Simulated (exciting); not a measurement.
# Zr L₃-edge absorption of ZrO2 (Cubic zirconia), all-electron BSE

Aim: the Zr L₃ absorption edge of ZrO2 (Cubic zirconia) with the electron–hole interaction treated explicitly, and what each term of the kernel does.

Method: X-ray absorption, core-level Bethe-Salpeter equation, exchange and statically screened direct term, Tamm-Dancoff, all-electron LAPW+lo PBE, in exciting sodium.

The database entry behind the starting cell differs from later determinations by our own check (about 0.5 % short), so it need not match the best structure at ambient conditions.

## (1) Starting point

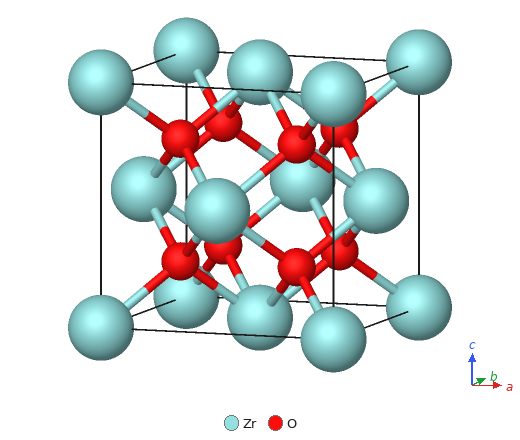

The starting structure, seen slightly off an axis (zirconium light teal, oxygen red). This picture shows the conventional cell, with its axes. Some periodic images of atoms are drawn too.

As a file:

```cif
data_structure
_symmetry_space_group_name_H-M 'P 1'
_symmetry_Int_Tables_number 1
_cell_length_a 3.5850
_cell_length_b 3.5850
_cell_length_c 3.5850
_cell_angle_alpha 60.000
_cell_angle_beta 60.000
_cell_angle_gamma 60.000
_cell_volume 32.58
loop_
_atom_site_label
_atom_site_type_symbol
_atom_site_fract_x
_atom_site_fract_y
_atom_site_fract_z
_atom_site_occupancy
Zr1 Zr 0.00000 0.00000 0.00000 1
O2 O 0.75000 0.75000 0.75000 1
O3 O 0.25000 0.25000 0.25000 1
```

Differences between curves are given as r.m.s. difference over r.m.s. height.

## (2) Ground state

The species files are the program's own, with muffin-tin radii set in the input.

Input file input.xml:

```
<input>
  <title>ZrO2</title>
  <structure speciespath="." autormt="false" epslat="1.0e-5">
    <crystal>
      <basevect>0.0000000000 4.7904557250 4.7904557250</basevect>
      <basevect>4.7904557250 0.0000000000 4.7904557250</basevect>
      <basevect>4.7904557250 4.7904557250 0.0000000000</basevect>
    </crystal>
    <species speciesfile="Zr.xml" rmt="2.240">
      <atom coord="0.0000000000 0.0000000000 0.0000000000"/>
    </species>
    <species speciesfile="O.xml" rmt="1.784">
      <atom coord="0.7500000000 0.7500000000 0.7500000000"/>
      <atom coord="0.2500000000 0.2500000000 0.2500000000"/>
    </species>
  </structure>
  <groundstate do="fromscratch" xctype="GGA_PBE" ngridk="5 5 5" rgkmax="7" gmaxvr="14" nempty="8" swidth="0.001" maxscl="100" epsengy="1e-5"/>
</input>
```

Launch:

```bash
OMP_NUM_THREADS=1 mpirun -n 4 exciting
```

The log of the run:

```text
EXCITING SODIUM started
********************************************************************************
* Ground-state run starting from atomic densities                              *
********************************************************************************
+ Starting initialization                                                      +
 Lattice vectors (cartesian) :
      0.0000000000      4.7904557250      4.7904557250
      4.7904557250      0.0000000000      4.7904557250
      4.7904557250      4.7904557250      0.0000000000
 Reciprocal lattice vectors (cartesian) :
     -0.6558024610      0.6558024610      0.6558024610
      0.6558024610     -0.6558024610      0.6558024610
      0.6558024610      0.6558024610     -0.6558024610
 Unit cell volume                           :     219.8672211689
 Brillouin zone volume                      :       1.1281818732
 Species :    1 (Zr)
     parameters loaded from                 :    Zr.xml
     name                                   :    zirconium
     nuclear charge                         :     -40.00000000
     electronic charge                      :      40.00000000
     atomic mass                            :  166291.17910000
     muffin-tin radius                      :       2.24000000
     # of radial points in muffin-tin       :     400
     atomic positions (lattice) :
       1 :   0.00000000  0.00000000  0.00000000
 Species :    2 (O)
     parameters loaded from                 :    O.xml
     name                                   :    oxygen
     nuclear charge                         :      -8.00000000
     electronic charge                      :       8.00000000
     atomic mass                            :   29165.12203000
     muffin-tin radius                      :       1.78400000
     # of radial points in muffin-tin       :     250
     atomic positions (lattice) :
       1 :   0.75000000  0.75000000  0.75000000
       2 :   0.25000000  0.25000000  0.25000000
 Total number of atoms per unit cell        :       3
 Spin treatment                             :    spin-unpolarised
 Number of Bravais lattice symmetries       :      48
 Number of crystal symmetries               :      48
 k-point grid                               :       5    5    5
 Total number of k-points                   :      10
 k-point set is reduced with crystal symmetries
 R^MT_min * |G+k|_max (rgkmax)              :       7.00000000
 Species with R^MT_min                      :       2 (O)
 Maximum |G+k| for APW functions            :       3.92376682
 Maximum |G| for potential and density      :      14.00000000
 G-vector grid sizes                        :      32    32    32
 Total number of G-vectors                  :   10081
 Maximum angular momentum used for
     APW functions                          :       8
     computing H and O matrix elements      :       8
     potential and density                  :       8
     inner part of muffin-tin               :       2
 Total nuclear charge                       :     -56.00000000
 Total electronic charge                    :      56.00000000
 Total core charge                          :      32.00000000
 Total valence charge                       :      24.00000000
 Number of empty states                     :       8
 Total number of valence states             :      21
 Maximum Hamiltonian size                   :     250
 Maximum number of plane-waves              :     229
 Total number of local-orbitals             :      21
 Exchange-correlation type                  :      20
     Perdew-Burke-Ernzerhof, Phys. Rev. Lett. 77, 3865 (1996)
     Generalised gradient approximation (GGA)
 Smearing scheme                            :    Gaussian
 Smearing width                             :       0.00100000
 Using multisecant Broyden potential mixing
+ Ending initialization                                                        +
********************************************************************************
* Groundstate module started                                                   *
********************************************************************************
 Output level for this task is set to normal
+ Self-consistent loop started                                                 +
 Density and potential initialised from atomic data
+ SCF iteration number :    1                                                  +
 Total energy                               :     -3746.45429542
 _______________________________________________________________
 Fermi energy                               :         0.29706576
 Kinetic energy                             :      3874.76753004
 Coulomb energy                             :     -7489.16379319
 Exchange energy                            :      -129.46652838
 Correlation energy                         :        -2.59150389
 DOS at Fermi energy (states/Ha/cell)       :         0.00000000
 Electron charges :
     core                                   :        32.00000000
     core leakage                           :         0.00003791
     valence                                :        24.00000000
     interstitial                           :         2.92349517
     charge in muffin-tin spheres :
                  atom     1    Zr          :        36.37702970
                  atom     2     O          :         8.34973757
                  atom     3     O          :         8.34973757
     total charge in muffin-tins            :        53.07650483
     total charge                           :        56.00000000
 Estimated fundamental gap                  :         0.27300079
        valence-band maximum at    9      0.6000  0.4000  0.0000
     conduction-band minimum at    8      0.4000  0.4000  0.0000
[... further iterations ...]
| Convergence targets achieved. Performing final SCF iteration                 +
 Total energy                               :     -3749.95529246
 _______________________________________________________________
 Fermi energy                               :         0.35305571
 Kinetic energy                             :      3869.52194522
 Coulomb energy                             :     -7487.93383004
 Exchange energy                            :      -128.93367618
 Correlation energy                         :        -2.60973146
 DOS at Fermi energy (states/Ha/cell)       :         0.00000000
 Electron charges :
     core                                   :        32.00000000
     core leakage                           :         0.00003630
     valence                                :        24.00000000
     interstitial                           :         3.47674751
     charge in muffin-tin spheres :
                  atom     1    Zr          :        36.93190775
                  atom     2     O          :         7.79567237
                  atom     3     O          :         7.79567237
     total charge in muffin-tins            :        52.52325249
     total charge                           :        56.00000000
 Estimated fundamental gap                  :         0.13228575
        valence-band maximum at    9      0.6000  0.4000  0.0000
     conduction-band minimum at    1      0.0000  0.0000  0.0000
+ Self-consistent loop stopped                                                 +
 STATE.OUT is written
********************************************************************************
* Groundstate module stopped                                                   *
********************************************************************************
 Total time spent (seconds)                 :        18.12
- CAUTION! Warnings have been written in file WARNING.OUT !                    -
| EXCITING SODIUM stopped                                                      =
```

It took 20 s on 4 MPI ranks of Arm Neoverse V1, shared host.

The warnings file holds hints only, no warning.

The mesh shows a gap of 3.60 eV. Core levels (Dirac, from the valence top):

| atom | level | energy (eV) |
| --- | --- | --- |
| Zr | 2s1/2 | -2461.8 |
| Zr | 2p1/2 | -2252.9 |
| Zr | 2p3/2 | -2167.1 |
| Zr | 3s1/2 | -397.9 |
| Zr | 3p1/2 | -320.2 |
| Zr | 3p3/2 | -306.5 |
| Zr | 3d3/2 | -169.5 |
| Zr | 3d5/2 | -167.0 |
| O | 1s1/2 | -503.9 |

## (3) A richer basis for the empty states

Each species file gets more local orbitals, built from u and its energy derivative at 0.15 Ha and u at 0.9 Ha.

input.xml is that of step 2.

Input file SPECIES.xml, added lines:

```
<lo l="L">  <!-- L = 0, 1, 2 -->
  <wf matchingOrder="0" trialEnergy="0.1500" searchE="false"/>
  <wf matchingOrder="1" trialEnergy="0.1500" searchE="false"/>
  <wf matchingOrder="0" trialEnergy="0.9000" searchE="false"/>
</lo>
```

Launch:

```bash
OMP_NUM_THREADS=1 mpirun -n 4 exciting
```

The log of the run:

```text
EXCITING SODIUM started
********************************************************************************
* Ground-state run starting from atomic densities                              *
********************************************************************************
+ Starting initialization                                                      +
[... lattice and species ...]
 Spin treatment                             :    spin-unpolarised
 Number of Bravais lattice symmetries       :      48
[...]
+ Self-consistent loop stopped                                                 +
 STATE.OUT is written
********************************************************************************
* Groundstate module stopped                                                   *
********************************************************************************
 Total time spent (seconds)                 :        22.94
- CAUTION! Warnings have been written in file WARNING.OUT !                    -
| EXCITING SODIUM stopped                                                      =
[key lines of the parts left out:]
Total energy                               :     -3749.95649536
Fermi energy                               :         0.35370303
```

The job ended after 24 s (4 MPI ranks).

Against the first ground state the total energy moves by -11 meV an atom and the gap by 0.00 eV.

(Part 1 of 3 ends here.)

[Banner, clock and machine lines of the logs are left out without a mark of their own.]

[Logs are printed without paths, hosts, clocks, repeated set-up lines and the standing remarks that a program may print on its own settings, such as how far it seeks lower states.]

[Hosts, paths, dates, database ids (printed as entryN), source tags and the programs' standing remarks are cut or masked in the printed files.]
